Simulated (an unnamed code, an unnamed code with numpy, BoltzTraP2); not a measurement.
# Band extrema and thermoelectric coefficients of AgCl (Chlorargyrite), part 2 of 2

How do electrons and holes move in AgCl (Chlorargyrite)? Find the band edges, their curvature and the transport coefficients against doping.

unnamed code; DFT LDA, scalar-relativistic, plane waves, PAW.

So far, gap on the ground-state mesh (eV): step 2 (a first look on a coarse mesh) 0.612; step 3 (relaxing cell and atoms, k-mesh 8×8×8, smearing width 0.02 eV) 0.627. The relaxed cell has a = 5.354 Å (conventional setting).

The database entry behind the starting cell differs from later determinations by our own check (an axis about 1.4 % short against later determinations), so it need not match the best structure at ambient conditions.

### Step 6. Effective masses

Central differences along 13 directions give the curvature at each extremum. Two step lengths are used, which the caption names.

Contents of input.yaml:

```yaml
crystal:
  lattice:
    - [0.0, 2.6770675491, 2.6770675491]
    - [2.6770675491, 0.0, 2.6770675491]
    - [2.6770675491, 2.6770675491, 0.0]
  atoms:
    - { symbol: Ag, position: [0.0, 0.0, 0.0] }
    - { symbol: Cl, position: [0.5, 0.5, 0.5] }
kpoints:
  mp_grid: { grid: [8, 8, 8] }
hamiltonian:
  xc: lda
scf:
  occupations: { method: gaussian, width: 0.01 }
  n_extra_bands: 8
output:
  eigenvalues: true
  eigenstates:
    kpoints:
      - [0.0, 0.0, 0.0]
      - [0.0, 0.003408548, 0.003408548]
      - [0.003408548, 0.0, 0.003408548]
      - [0.003408548, 0.003408548, 0.0]
      - [0.002410208, 0.002410208, 0.004820415]
      - [-0.002410208, 0.002410208, 0.0]
      - [0.002410208, 0.004820415, 0.002410208]
      - [-0.002410208, 0.0, 0.002410208]
      [... 98 more points cut here ...]
checkpoint:
  read: start.run
  write: ck
  compress: false
  write_wavefunctions: false
  write_every: 100000
```

Started as:

```
> dft run input.yaml --threads 2 --pin off --max-ram 5120MiB --backend cpu --events-out ev --progress --plain --runs-dir out
```

Numbers of over 12 decimals in the logs are rounded to 6 here.

The program printed:

```text
[...]
Crystal: 2 atoms, lattice volume = 38.371 Å³
Basis set: ecut = 420 eV, 749 PW (Γ)
Bands: 21, of which v1, the nominal top of the filled ones, is band 13 counted from 1 (12 counted from 0)
Symmetry: 48 space group operations
[...]
k-points: 29 of 512
[...]
SCF iter   2: F=-8502.927860 eV  HF=-8502.927860 eV  |F-HF|=1.64e-11  |Δ(HF+E_count)|=   1.16e-8  Δρ=2.07e-7  dr2=2.03e-11  ethr=1.00e-12  ⟨swp⟩=4.9  Hψ=1965  notcnv=0
SCF 1 converged in 2 iterations: F = -8502.927860 eV  dr2 = 2.03e-11
[...]
SCF converged after 2 iterations
Free energy (F): -8502.927860 eV
[...]
Internal energy: -8502.927860 eV  (E = F + TS)
E sigma→0 (E₀):  -8502.927860 eV
Fermi energy:    10.009440 eV
[...]
--- Band table (eV; the first three rows and the last of 29) ---
  k-point 0: bands = [... 9 lower, 6.7387, 6.9417, 6.9417, 6.9417, 10.3226, 20.2021, 20.2021, 20.2021, ... 4 higher]
  k-point 1: bands = [... 9 lower, 6.7643, 7.0743, 7.7911, 7.7911, 11.1309, 18.8146, 19.9095, 19.9095, ... 4 higher]
  k-point 2: bands = [... 9 lower, 6.9319, 7.2501, 8.7041, 8.7041, 12.5233, 17.2198, 18.5602, 18.5602, ... 4 higher]
  k-point 28: bands = [... 9 lower, 7.2824, 7.3411, 7.3763, 8.1651, 13.8171, 17.3519, 17.3519, 17.4719, ... 4 higher]
```

Run time: 2.2 s. Hardware: 2 threads of Arm Neoverse V2, shared host; peak memory 0.28 GiB.

Numbers from this step:

```yaml
gap: 0.6267 eV
least_direct_gap_at_the_extrema: 3.381 eV
```

Principal masses from central differences at 0.008 and 0.03 1/Å; none where several bands meet, where no mass tensor could be fitted or where the gap at the point is too small for a parabola. Band extrema:

```csv
band,point,k1,k2,k3,valleys in the zone,degeneracy,E - E_VBM (eV),direct gap there (eV),m1 (m_e),m2 (m_e),m3 (m_e),DOS mass of one valley (m_e),conductivity mass (m_e),non-parabolicity (1/eV)
conduction,Γ,0,0,0,1,1,0.6267,3.381,0.245,0.245,0.245,0.245,0.245,-
valence,L,0,0,-0.5,4,2,0,3.652,-,-,-,-,-,-
```

Cartesian directions of the cell. Directional masses, by row:

```csv
band,point,branch from the edge,offset from the edge (eV),m along 100 (m_e),m along 010 (m_e),m along 001 (m_e),m along 110 (m_e),m along 101 (m_e),m along 011 (m_e),m along 111 (m_e)
conduction,Γ,1,0,0.245,0.245,0.245,0.245,0.245,0.245,0.245
valence,L,1,0,5.19,5.19,5.19,1.09,0.98,0.98,0.613
valence,L,2,0,0.304,0.304,0.304,0.492,0.333,0.333,0.452
```

The band alignment (eV, zero at the valence-band maximum):

```csv
,energy (eV)
conduction Γ,0.63
valence L,0.00
valence L,0.00
```

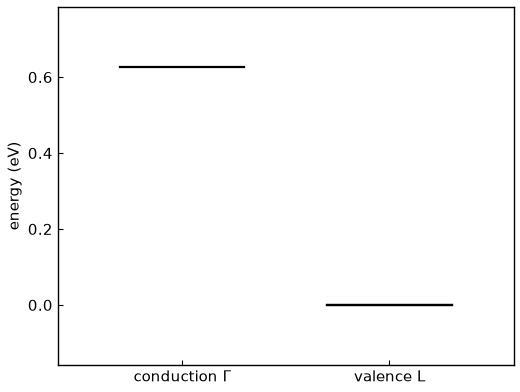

Band alignment.

The refined gap is 0.627 eV, within a few meV of the value on the ground-state mesh.

### Step 7. Transport from the interpolated bands

Boltzmann transport with one relaxation time: doping only moves the chemical potential, and τ drops out of the Seebeck and Hall coefficients.

This step: DFT LDA, scalar-relativistic, plane waves, PAW (unnamed code with numpy post-processing).

Numbers from this step:

- hole density-of-states mass at 300 K: 5.23 m_e, all valleys
- electron density-of-states mass at 300 K: 0.256 m_e, all valleys; rough where light
- gap used: 0.6267 eV

Rigid bands, constant relaxation time; rows that the mesh does not resolve are left out; x, y and z agree. Transport, by row, the first 40 of 46 rows:

```csv
T (K),"doping (cm^-3, + holes)",mu - E_VBM (eV),S x (uV/K),sigma/tau x (1/(Ω m s)),kappa_e/tau x (W/(m K s)),S² sigma/tau x (W/(m K² s)),"R_H, B along z (cm³/C)",Lorenz number (1e-8 V²/K²),conductivity mass (m_e),minority/majority carriers,mean S with tau ~ 1/DOS (uV/K)
300,-1.00e21,1.796,-8.7,7.40e19,5.45e14,5.57e9,-0.00612,2.45,0.381,2.00e-31,-0.4
300,-3.00e20,1.214,-18.4,2.74e19,1.99e14,9.24e9,-0.0207,2.42,0.309,4.00e-21,-9.5
300,-1.00e20,0.9244,-36.3,1.01e19,7.22e13,1.32e10,-0.0624,2.39,0.28,8.90e-16,-22
300,-3.00e19,0.7612,-73.5,3.25e18,2.18e13,1.76e10,-0.208,2.24,0.26,1.60e-12,-43.7
300,-1.00e19,0.6836,-135.1,1.12e18,6.81e12,2.04e10,-0.623,2.02,0.251,9.80e-11,-101.6
300,-3.00e18,0.6332,-225.5,3.38e17,1.90e12,1.72e10,-2.08,1.88,0.25,2.30e-9,-187.6
300,-1.00e18,0.5991,-316.2,1.12e17,6.18e11,1.12e10,-6.25,1.83,0.251,2.60e-8,-276.4
300,-1.00e17,0.5369,-512.7,1.12e16,6.10e10,2.95e9,-62.5,1.81,0.251,2.90e-6,-471.9
300,1.00e17,0.207,913.9,4.38e15,2.48e10,3.65e9,51.2,1.89,0.644,2.90e-6,856.7
300,1.00e18,0.1474,715.5,4.37e16,2.47e11,2.24e10,5.12,1.88,0.644,2.90e-8,660.4
300,3.00e18,0.119,620.9,1.31e17,7.41e11,5.06e10,1.71,1.88,0.644,3.20e-9,565.9
300,1.00e19,0.0877,517.4,4.37e17,2.47e12,1.17e11,0.512,1.89,0.645,2.90e-10,462.5
300,3.00e19,0.0587,423.4,1.31e18,7.42e12,2.35e11,0.17,1.89,0.646,3.10e-11,368.8
300,1.00e20,0.0258,322,4.34e18,2.48e13,4.50e11,0.0508,1.9,0.649,2.60e-12,268.4
300,3.00e20,-0.0076,233.5,1.28e19,7.44e13,7.01e11,0.0167,1.93,0.658,2.40e-13,183.1
300,1.00e21,-0.0549,146.8,4.16e19,2.45e14,8.97e11,0.0048,1.96,0.676,1.20e-14,110.5
600,-3.00e20,1.21,-36,2.72e19,3.88e14,3.53e10,-0.0207,2.38,0.311,2.20e-10,-17.9
600,-1.00e20,0.917,-70.7,9.99e18,1.35e14,5.00e10,-0.0623,2.26,0.282,1.90e-7,-40.3
600,-3.00e19,0.7448,-133.2,3.18e18,3.94e13,5.65e10,-0.208,2.07,0.266,1.70e-5,-89.6
600,-1.00e19,0.6511,-211.9,1.09e18,1.27e13,4.88e10,-0.624,1.95,0.259,3.20e-4,-166
600,-3.00e18,0.5754,-307.1,3.30e17,4.42e12,3.12e10,-2.06,2.23,0.257,0.0046,-262.5
600,-1.00e18,0.5166,-377.2,1.16e17,3.53e12,1.65e10,-5.78,5.06,-,0.041,-351.7
600,-1.00e17,0.4452,-235.3,3.66e16,7.71e12,2.03e9,-14.1,35.1,-,0.63,-465.1
600,1.00e17,0.4212,-8.4,2.98e16,9.33e12,2080000,-12,52.1,-,0.63,-500.5
600,1.00e18,0.3514,647.7,4.77e16,6.13e12,2.00e10,2.22,21.4,-,0.043,-528
600,3.00e18,0.2966,686.7,1.25e17,3.36e12,5.91e10,1.47,4.47,0.678,0.0051,-187.3
600,1.00e19,0.2344,601.4,4.10e17,4.59e12,1.48e11,0.475,1.86,0.687,4.60e-4,390
600,3.00e19,0.1773,508.6,1.23e18,1.20e13,3.18e11,0.159,1.63,0.688,5.10e-5,452.2
600,1.00e20,0.1138,405.5,4.09e18,3.93e13,6.72e11,0.0477,1.6,0.689,4.50e-6,370.2
600,3.00e20,0.0535,312.1,1.22e19,1.18e14,1.19e12,0.0158,1.61,0.692,4.70e-7,281.2
600,1.00e21,-0.021,212.3,4.02e19,3.96e14,1.81e12,0.00468,1.64,0.701,3.30e-8,189.4
900,-3.00e20,1.202,-53.8,2.70e19,5.61e14,7.83e10,-0.0207,2.31,0.313,1.10e-6,-26.8
900,-1.00e20,0.9037,-101.2,9.88e18,1.91e14,1.01e11,-0.0623,2.15,0.285,1.50e-4,-61.2
900,-3.00e19,0.7171,-174.9,3.13e18,6.38e13,9.59e10,-0.206,2.26,0.271,0.0055,-127.6
900,-1.00e19,0.6074,-231.2,1.15e18,4.98e13,6.17e10,-0.555,4.79,-,0.064,-205.3
900,-3.00e18,0.535,-191,5.70e17,7.69e13,2.08e10,-0.986,15,-,0.37,-270.8
900,-1.00e18,0.5083,-119.2,4.62e17,9.27e13,6.56e9,-1.06,22.3,-,0.71,-296.2
900,-1.00e17,0.4959,-70.4,4.28e17,9.96e13,2.12e9,-1.03,25.9,-,0.97,-307.9
900,1.00e17,0.4932,-58.2,4.21e17,1.01e14,1.43e9,-1.02,26.6,-,0.97,-310.4
900,1.00e18,0.481,1.4,3.99e17,1.06e14,819000,-0.939,29.6,-,0.71,-321.7
```

Mean of the diagonal. Table of Seebeck coefficient by p-type doping:

```csv
p-type doping (cm^-3),300 K (μV/K),600 K (μV/K),900 K (μV/K)
1.0e17,914,-8.4,-58.2
1.0e18,716,648,1.4
3.0e18,621,687,146
1.0e19,517,601,448
3.0e19,423,509,520
1.0e20,322,406,442
3.0e20,234,312,351
1.0e21,147,212,248
```

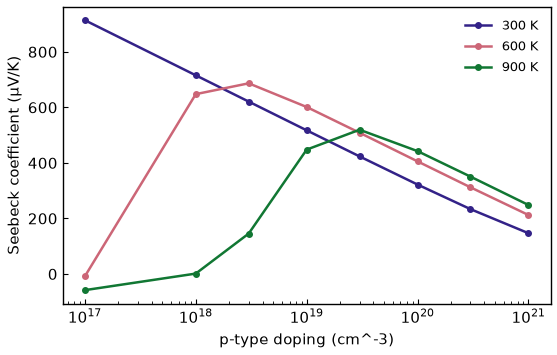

Seebeck coefficient against p-type doping.

Table of density of states by energy, zero at the valence-band maximum; read off at these points:

```csv
energy (eV),density of states (states/eV/cell)
-1.44,2.07
-1.40,1.83
-1.20,1.72
-1.00,1.60
-0.96,1.71
-0.80,1.62
-0.74,1.64
-0.60,1.47
-0.40,1.47
-0.20,1.41
0.00,0.062
0.20,0
0.40,0
0.60,0
0.80,0.013
1.00,0.024
1.20,0.0290
1.40,0.0310
1.60,0.056
1.80,0.074
2.00,0.129
```

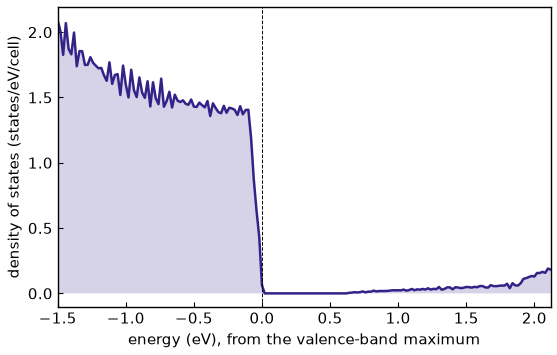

Density of states against energy.

The hot, lightly doped rows show conduction by both carriers. Its onset is set by the gap, which a semilocal level does not get right.

Settings: bands on 22×22×22 points, 2036 star functions (5 a point), sums on 120×120×120; no shift of the gap.

The thermal density-of-states mass of electrons, 0.26 mₑ, agrees with 0.24 mₑ from the curvature and the valley count.

### Step 8. BoltzTraP2

A public code on the same bands checks the own sums.

This step: DFT LDA, scalar-relativistic, plane waves, PAW; rigid bands, constant relaxation time (BoltzTraP2 26.3.1).

Started as:

```
> btp2 -vv -n 2 interpolate -m 10 -e -0.1 -E 0.1 boltztrap.boltztrap
> btp2 -vv -n 2 integrate interpolation.bt2 300:801:250
```

The program printed:

```text
[... loader messages cut ...]
INFO    │ successfully loaded a VASP calculation
INFO    │ Fermi energy: 0.367840
INFO    │ Number of independent second-order linear response tensors: 1
INFO    │ Nvalence (before BANDANA) = 26.0
INFO    │ BANDANA output
INFO    │ 9 0.246475 0.269778 True
INFO    │ 10 0.255104 0.281816 True
INFO    │ 11 0.255104 0.356319 True
INFO    │ 12 0.255104 0.356319 True
INFO    │ 13 0.379349 0.547686 True
INFO    │ Nvalence (after BANDANA chops off low and high lying bands) = 8.0
INFO    │ there are 328 irreducible k points in the input
INFO    │ 3280 irreducible k points have been requested
INFO    │ 48 unique rotations
INFO    │ 157440 total k points in the sphere
INFO    │ 3718 irreducible k points have been generated
INFO    │ the interpolation took 1.63 s
INFO    │ about to save the results to <dir>
INFO    │ saving the results took 0.182 s
INFO    │ successfully loaded a BT2 calculation
INFO    │ Fermi energy: 0.367840
INFO    │ sucessfully loaded interpolation.bt2
INFO    │ rebuilding the bands took 1.47 s
INFO    │ computing the DOS took 0.851 s
INFO    │ smoothing the DOS took 0.00049 s
INFO    │ Temperatures: [300. 550. 800.]
INFO    │ Fermi level from DFT: 0.367840
INFO    │ Refined Fermi level: 0.367868
INFO    │ Intrinsic chemical potential for each T: [0.36786794 0.36786794 0.37372083]
INFO    │ Chemical potentials: [0.2700276  0.27050256 0.27097751 0.27145246 0.27192742 0.27240237
INFO    │  ...
INFO    │ computing the FD moments took 0.13 s
INFO    │ trace output file: interpolation.trace
INFO    │ conductivity/seebeck output file: interpolation.condtens
INFO    │ Hall coefficient output file: interpolation.halltens
INFO    │ JSON output file: interpolation.btj
```

It took 7.5 s on 2 threads; peak memory 0.89 GiB; 9.1 s of CPU time.

Resolved: 1.6 or more steps of the interpolation mesh to the thermal or Fermi wavevector, and some 400 points in the thermal shell; interpolated between the rows of .condtens and .halltens to the stated doping; x, y and z agree. Transport, by row:

```csv
T (K),"doping (cm^-3, + holes)",mu - E_VBM (eV),S x (uV/K),sigma/tau x (1/(Ω m s)),kappa_e/tau x (W/(m K s)),"R_H xyz, B along z (cm³/C)",resolved by the mesh
300,-1.00e21,1.796,-8,7.33e19,5.53e14,-0.00617,yes
300,-3.00e20,1.215,-18.1,2.77e19,1.93e14,-0.0204,yes
300,-1.00e20,0.9261,-35.6,1.01e19,7.15e13,-0.062,no
300,-3.00e19,0.7607,-72.4,3.21e18,2.12e13,-0.211,no
300,-1.00e19,0.6823,-131.9,1.12e18,6.65e12,-0.623,no
300,-1.00e18,0.5978,-315.2,1.13e17,6.05e11,-6.19,no
300,1.00e18,0.1475,714.6,4.36e16,2.47e11,5.14,yes
300,1.00e19,0.0877,516.5,4.36e17,2.48e12,0.513,yes
300,3.00e19,0.0587,422.6,1.31e18,7.44e12,0.171,yes
300,1.00e20,0.0257,321.2,4.33e18,2.49e13,0.0509,yes
300,3.00e20,-0.0077,232.7,1.28e19,7.48e13,0.0167,yes
300,1.00e21,-0.0552,146.7,4.15e19,2.47e14,0.00483,yes
550,-1.00e21,1.79,-18.4,7.39e19,1.02e15,-0.00613,yes
550,-3.00e20,1.211,-33.2,2.72e19,3.59e14,-0.0207,yes
550,-1.00e20,0.9201,-66.3,1.00e19,1.26e14,-0.0623,yes
550,-3.00e19,0.7482,-123.6,3.14e18,3.67e13,-0.212,yes
550,-1.00e19,0.6569,-199.3,1.08e18,1.16e13,-0.631,yes
550,-1.00e18,0.5296,-381.6,1.12e17,1.76e12,-6.14,yes
550,1.00e18,0.317,742.1,4.31e16,2.10e12,3.98,yes
550,1.00e19,0.2083,593.2,4.13e17,3.90e12,0.482,yes
550,3.00e19,0.1559,499.2,1.24e18,1.12e13,0.161,yes
550,1.00e20,0.0975,396.1,4.12e18,3.72e13,0.0482,yes
550,3.00e20,0.0418,303.1,1.23e19,1.12e14,0.016,yes
550,1.00e21,-0.028,204.4,4.04e19,3.73e14,0.0047,yes
800,-1.00e21,1.78,-29.1,7.38e19,1.51e15,-0.00614,yes
800,-3.00e20,1.206,-48.1,2.71e19,5.08e14,-0.0207,yes
800,-1.00e20,0.91,-92.4,9.92e18,1.73e14,-0.0624,yes
800,-3.00e19,0.7272,-163.3,3.10e18,5.26e13,-0.21,yes
800,-1.00e19,0.6204,-237,1.08e18,2.52e13,-0.611,yes
800,-1.00e18,0.4971,-183,2.64e17,4.49e13,-2.02,yes
800,1.00e18,0.4498,75.2,2.00e17,5.83e13,-1.53,yes
800,1.00e19,0.341,563.1,4.31e17,3.14e13,0.322,yes
800,3.00e19,0.2663,529.3,1.20e18,2.39e13,0.15,yes
800,1.00e20,0.1823,433.5,3.98e18,5.05e13,0.0468,yes
800,3.00e20,0.1034,340.1,1.19e19,1.44e14,0.0156,yes
800,1.00e21,0.009,238.3,3.92e19,4.83e14,0.00464,yes
```

Where its mesh resolves the carriers it lies within 1 µV/K of the own sums, in the mean over directions.

### Step 9. Outcome

```
gap                                                      : 0.627 eV, indirect
valence-band maximum                                     : L
conduction-band minimum                                  : Γ
electron masses (mₑ)                                     : 0.245, 0.245, 0.245
hole valleys                                             : 4
hole masses along [100], from the top branch down (mₑ)   : 5.19, 0.304
hole masses along [111], from the top branch down (mₑ)   : 0.613, 0.452
Seebeck coefficient at 300 K, n-type 1e19 cm⁻³ (x, y, z) : -135, -135, -135 µV/K
Seebeck coefficient at 300 K, p-type 1e19 cm⁻³ (x, y, z) : 517, 517, 517 µV/K
```

**Reading.** AgCl (Chlorargyrite) has an indirect gap of 0.63 eV at this level, from L to Γ, with conductivity masses of 0.24 mₑ (from the curvature) for electrons and 0.64 mₑ (thermal average) for holes. The conduction valley is nearly isotropic. The valence top is 2-fold degenerate, so holes have several branches whose masses depend on direction. At 1e20 cm⁻³ and 300 K the power factor over τ is larger for holes, by a factor of 34; equal relaxation times are assumed, which favours heavy bands. At low doping and high temperature, carriers excited across this gap cut the Seebeck coefficient and raise the Lorenz number. BoltzTraP2 and the finer own interpolation differ by 1 µV/K in the median over 8 shared points, 1 at most. Between 1e17 and 1e18 cm⁻³ the Seebeck coefficient of holes falls by 198 µV/K, the (k/e) ln 10 = 198 µV/K a decade of a non-degenerate gas. Semilocal functionals usually give gaps that are too small, and light masses that are too light along with them. Spin–orbit coupling is left out, which can shift and split bands of the heavier elements.

[Launcher and loader lines and one remark on files are left out of these logs.]

[Logs are printed without paths, hosts, clocks, repeated set-up lines and the standing remarks that a program may print on its own settings, such as how far it seeks lower states.]

[Hosts, paths, dates, database ids (printed as entryN), source tags and the programs' standing remarks are cut or masked in the printed files.]
